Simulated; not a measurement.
# Magnetic state of Rb2CrCl4 from several starts, part 2 of 2

Does Rb2CrCl4 prefer parallel or opposed moments?

Plane-wave spin-polarised DFT; first run at PBEsol with U = 3.5 eV on Cr d; each input names its own settings.

So far, largest site moment (μB): step 2 (run 1 (ferro +)) 3.49; step 3 (start 2: antiferro q=(1/2,1/2,0) +−) 3.44.

## 4. Order 3, typed as antiferro q=(0,1/2,0) +−

Level of this step: PBEsol with U = 3.5 eV on Cr d; plane-wave spin-polarised DFT, collinear, default PAW files, self-consistent single point.

A self-consistent run from these starting moments shows which magnetic state they lead to.

The shells start from the occupation matrices of the lowest run so far, in the hope that the orders share one orbital state.

This order needs a doubled cell of 14 atoms.

This run holds the same structure in another cell (a 10.065 → 5.032 Å, b 7.117 → 10.065 Å, α 113.2 → 106.2°, γ 45.0 → 90.0°).

input.yaml reads:

```yaml
crystal:
  lattice:
    - [3.558705944, -3.5582509, 0.0]
    - [7.117411888, 7.1165018, 0.0]
    - [-3.4234765425, 0.0, 7.971010517]
  atoms:
    - { symbol: Rb, position: [0.3651132, 0.1825566, 0.71980565] }
    - { symbol: Rb, position: [0.3651132, 0.6825566, 0.71980565] }
    - { symbol: Rb, position: [0.6348868, 0.3174434, 0.28019435] }
    - { symbol: Rb, position: [0.6348868, 0.8174434, 0.28019435] }
    - { symbol: Cr, position: [0.0, 0.0, 0.0], spin: 3.0 }
    - { symbol: Cr, position: [0.0, 0.5, 0.0], spin: -3.0 }
    - { symbol: Cl, position: [0.5, 0.0, 0.0] }
    - { symbol: Cl, position: [0.5, 0.5, 0.0] }
    - { symbol: Cl, position: [0.14623698, 0.07311849, 0.30661612] }
    - { symbol: Cl, position: [0.14623698, 0.57311849, 0.30661612] }
    - { symbol: Cl, position: [0.0, 0.25, 0.0] }
    - { symbol: Cl, position: [0.0, 0.75, 0.0] }
    - { symbol: Cl, position: [0.85376302, 0.42688151, 0.69338388] }
    - { symbol: Cl, position: [0.85376302, 0.92688151, 0.69338388] }
magnetization:
  spin_polarized: true
kpoints:
  mp_grid: { grid: [6, 3, 4] }
hamiltonian:
  xc: pbesol
  hubbard:
    occupation_matrices:
      a2_more:
        matrix:
          - [0.3191, -0.0022, 0.0, 0.0001, 0.0]
          - [-0.0022, 0.9922, 0.0, 0.0, 0.0]
          - [0.0, 0.0, 0.9922, 0.0, 0.0]
          - [0.0001, 0.0, 0.0, 0.9935, 0.0]
          - [0.0, 0.0, 0.0, 0.0, 0.9494]
      a2_less:
        matrix:
          - [0.1371, 0.0003, 0.0, 0.0, 0.0]
          - [0.0003, 0.0417, 0.0, 0.0001, 0.0]
          - [0.0, 0.0, 0.0417, 0.0, 0.0]
          - [0.0, 0.0001, 0.0, 0.0349, 0.0]
          - [0.0, 0.0, 0.0, 0.0, 0.0957]
    sites:
      - { site: 4, l: d, u_eff: 3.5, starting_ns: [{ spin: up, occupation_matrix: a2_more }, { spin: down, occupation_matrix: a2_less }] }
      - { site: 5, l: d, u_eff: 3.5, starting_ns: [{ spin: up, occupation_matrix: a2_less }, { spin: down, occupation_matrix: a2_more }] }
    projectors: ortho-atomic
scf:
  occupations: { method: fermi_dirac, width: 0.02 }
  lower_state_search: "off"
checkpoint:
  write: ground.run
  compress: false
  write_wavefunctions: false
  write_every: 100000
```

Launch:

```sh
$ dft run input.yaml --threads 4 --pin off --max-ram 8192MiB --backend cpu --events-out ev --progress --plain --runs-dir out
```

Numbers of over 12 decimals in the logs are rounded to 6 here.

Log:

```text
[...]
Crystal: 14 atoms, lattice volume = 403.740 Å³
Basis set: ecut = 420 eV, 7911 PW (Γ)
Bands: 77, of which v1, the nominal top of the filled ones, is band 60 counted from 1 (59 counted from 0)
Symmetry: 2 space group operations
[...]
k-points: 38 of 72
[...]
Starting moments: Σ|m| = 6 μB on 2 of 14 sites
[...]
Free energy (F): -28071.548812 eV
[...]
Internal energy: -28071.548812 eV  (E = F + TS)
E sigma→0 (E₀):  -28071.548812 eV
Fermi energy:    4.873978 eV
[...]
--- Specified on-site occupations, and those of the state reported ---
  electrons in the specified blocks: 9.1950 specified, 9.1789 found
[...]
Occupation matrices written to <dir>
[key lines of the parts left out:]
SCF converged after 14 iterations
Magnetization: 0.0000 μB (60.0000 up, 60.0000 down)
```

The job ended after 26 s (4 threads of Arm Neoverse V2, shared host; peak memory 2.3 GiB; 98 s of CPU time).

Site moment by atom:

```
atom  site moment (μB)
 Rb1              0.00
 Rb2              0.00
 Rb3              0.00
 Rb4              0.00
 Cr5              3.46
 Cr6             -3.46
 Cl7              0.01
 Cl8             -0.01
 Cl9             -0.02
Cl10              0.02
Cl11              0.00
Cl12              0.00
Cl13              0.02
Cl14             -0.02
```

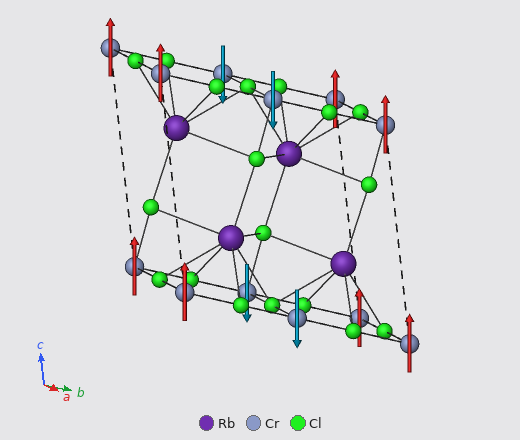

Site moment as arrows, the longest 3.46 μB. Up and down stand for the sign. Arrows give size and sign along the axis of quantisation, drawn up and down the page. The two directions have two colours. Some periodic images of atoms are drawn too.

The run ends antiferromagnetic, with moments up to 3.46 μB, 2.28 meV an atom above the first run in free energy.

## 5. Ranking

Lowest of the starts tried; no proof of the ground state. Ranking, by row:

```
               typed order        final state  order kept  energy over the lowest (meV an atom)  energy (meV a magnetic atom)  largest moment (μB)  net moment (μB a cell)  atoms
                   ferro +      ferromagnetic         yes                                     0                             0                 3.49                       4      7
  antiferro q=(0,1/2,0) +-  antiferromagnetic         yes                                 2.284                         15.99                3.459                       0     14
antiferro q=(1/2,1/2,0) +-  antiferromagnetic         yes                                  4.83                         33.81                3.437                       0     14
```

## 6. Check by the couplings

Couplings from a run on the lowest state (constrained moments), the nearest shells, then any above a tenth of the largest J:

```
 pair  distance (Å)  mean J (meV)  range within the shell (meV)
Cr–Cr          5.03          9.87                             0
Cr–Cr          7.12         0.489                             0
Cr–Cr          8.68        0.0141                             0
Cr–Cr          8.73        0.0123                             0
Cr–Cr          8.79        0.0110                             0
Cr–Cr         10.06        -0.191                             0
Cr–Cr         11.18      -0.00101                             0
Cr–Cr         11.22       -8.5e-4                             0
```

With E = −Σ J e·e over ordered pairs, summed pair by pair out to 11.31 Å, the orders cost (meV a magnetic atom):

```
               typed order  self-consistent  from the couplings
                   ferro +              0.0                 0.0
  antiferro q=(0,1/2,0) +-             16.0                43.8
antiferro q=(1/2,1/2,0) +-             33.8                79.6
```

## 7. Outcome

```
lowest state found                : ferromagnetic (typed ferro +)
largest site moment in that state : 3.49 μB
net moment a cell in that state   : 4 μB
next state                        : antiferromagnetic, 16.0 meV a magnetic atom higher
```

What this shows: Of the runs that finished, the ferromagnetic state from the start «ferro +» lies lowest, with moments up to 3.49 μB, 16 meV a magnetic atom below the next, an antiferromagnetic state. The moments on Cr change by no more than 2 % between the orders, so they keep their size. The couplings rank the orders as the self-consistent runs do, but miss their sizes by more than the largest.

Caveats: Only 3 distinct end states were reached, which is no proof of the ground state: further patterns and wavevectors are not in the ranking. The cell is a computed entry of a database, at its computed volume; whether it is the phase that this substance takes at low temperature was not checked, so the results belong to this structure alone.

[Logs and program files are shortened in this print: banners, set-up blocks, solver, clock and traceback lines can be left out without a mark of their own.]

[Logs are printed without paths, hosts, clocks, repeated set-up lines and the standing remarks that a program may print on its own settings, such as how far it seeks lower states.]

[Hosts, paths, dates, database ids (printed as entryN), source tags and the programs' standing remarks are cut or masked in the printed files.]

[Where a cell is said to come from a database of computed structures, the database is the Materials Project.]
